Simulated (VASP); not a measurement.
# CePb₃: crystal structure

CePb₃ (space group Pm3̄m, No. 221), a = 4.803 Å. Cell and atoms were relaxed with PBEsol in VASP.

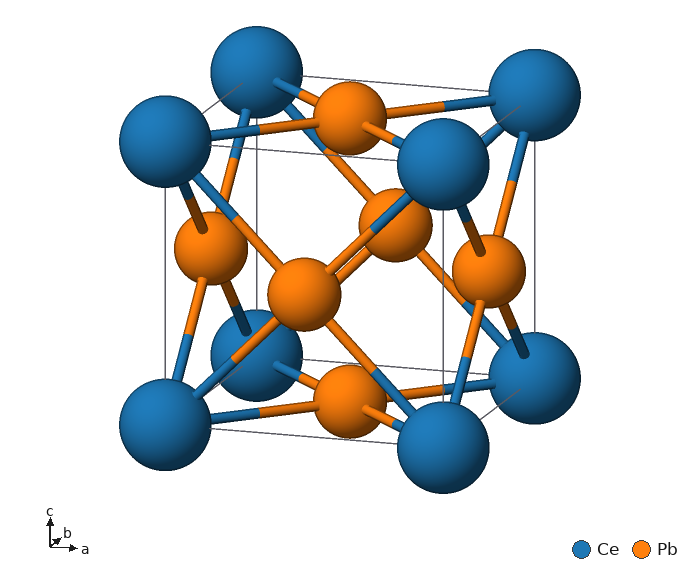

The frame is the conventional cell.

Around each Ce lie twelve Pb, at the corners of a regular cuboctahedron, 3.40 Å away. Each Pb has four Ce neighbours, 3.40 Å away, in a flat square.

The conventional cell holds 1 formula unit in 110.8 Å³, which makes a density of 11.42 g/cm³.

Cost of the run (VASP, cell relaxation, PBEsol, spin-polarised, CePb3, 4 atoms, k-mesh 5×5×5, cutoff 360 eV): 2.2 min of wall time on 8 MPI ranks of AMD EPYC 7R43 (Zen 3), shared host.
